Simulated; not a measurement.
A series of runs on Si3N4 (Fd-3m).

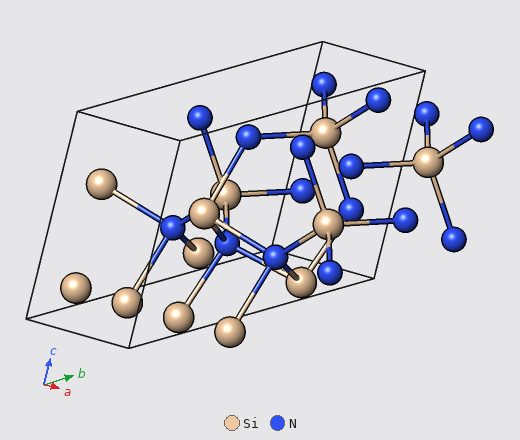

The structure (silicon light orange, nitrogen blue). Bonds to atoms that aren't drawn are left out. 2×1×1 cells are drawn.

```xyz
14
Lattice="0.0000 3.8937 3.8937 3.8937 0.0000 3.8937 3.8937 3.8937 0.0000" Properties=species:S:1:pos:R:3 pbc="T T T"
Si    2.9203    2.9203    0.9734
Si    2.9203    0.9734    2.9203
Si    0.9734    2.9203    2.9203
Si    0.9734    0.9734    0.9734
Si    5.8406    5.8406    5.8406
Si    3.8937    3.8937    3.8937
N     2.8624    2.8624    2.8624
N     6.8719    4.8092    4.8092
N     4.8092    4.8092    6.8719
N     4.8092    6.8719    4.8092
N     4.9251    4.9251    2.8624
N     4.9251    2.8624    4.9251
N     6.8719    6.8719    6.8719
N     2.8624    4.9251    4.9251
```

The cell and positions are those that the Materials Project relaxed with its own functionals (PBE, PBE+U or r2SCAN), kept fixed. This is not the form that Si3N4 usually takes at ambient conditions.

Gaps on one mesh (4×4×4 mesh, 492 empty bands, screening to 150 eV, PAW set soft_1 files) as the start is changed. Program: an electronic-structure code.

```csv
run,exact-exchange fraction,start gap (eV),G0W0 gap (eV)
PBE,0,3.368,4.689
PBE with 30 % exact exchange,0.3,5.845,5.538
PBE with 35 % exact exchange,0.35,6.270,5.667
PBE with 60 % exact exchange,0.6,8.438,6.270
PBE with 75 % exact exchange,0.75,9.768,6.601
```

Fit the last column against the exact-exchange fraction by a straight line and predict the withheld run, PBE with 5 % exact exchange (exact-exchange fraction = 0.05). How good is the prediction?

Least squares: the means are x = 0.4 and y = 5.753 eV; Σ(x − x̄)(y − ȳ) = 0.8515 and Σ(x − x̄)² = 0.335, so the slope is 2.542.

G0W0: 4.736 +2.5418 x eV, with an r.m.s. residual of 0.038 eV. It predicts 4.864 eV; the run gave 4.840 eV, a miss of −0.024 eV, 1 % of the range of the series. The prediction is good.

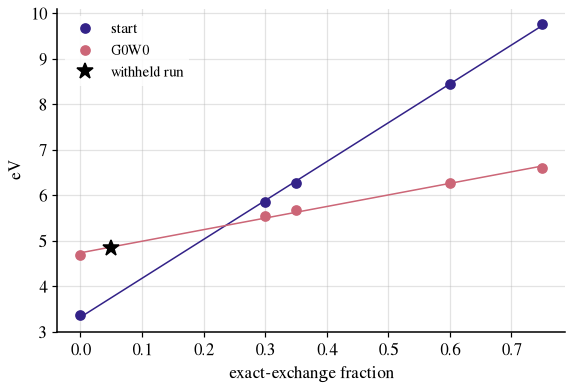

The fit and the withheld run.

The start's gap rises by 8.54 eV per unit and the G0W0 gap by 2.54 eV, 30 % of it: G0W0 removes part of the dependence on its start, not all.

Limits: not at the basis limit.

Wall times in the study that this comes from, which may hold more runs than are used here (G0W0, Si3N4, 14 atoms, k-mesh 4×4×4, cutoff 420 eV, 492 empty bands, screening cutoff 150 eV, contour deformation), all on 1 × NVIDIA H100 80GB HBM3 (shared by up to 6 runs) with 2 threads of AMD EPYC 7R13 (Zen 3), shared host:

| level | runs | wall time |
| --- | --- | --- |
| PBE | 1 | 25 s |
| PBE-type hybrid | 5 | 52 to 61 s each |

[Paths, hosts, dates, memory and timing lines, banners, echoed tables and standing remarks are left out of the program output.]

[Logs are printed without paths, hosts, clocks, repeated set-up lines and the standing remarks that a program may print on its own settings, such as how far it seeks lower states.]

[Runs of the session that timed out or met a known fault of the program may be left out.]

[Cells called generated may have been cut or substituted from an entry of the Crystallography Open Database or the Materials Project.]

[Hosts, paths, dates, database ids (printed as entryN), source tags and the programs' standing remarks are cut or masked in the printed files.]
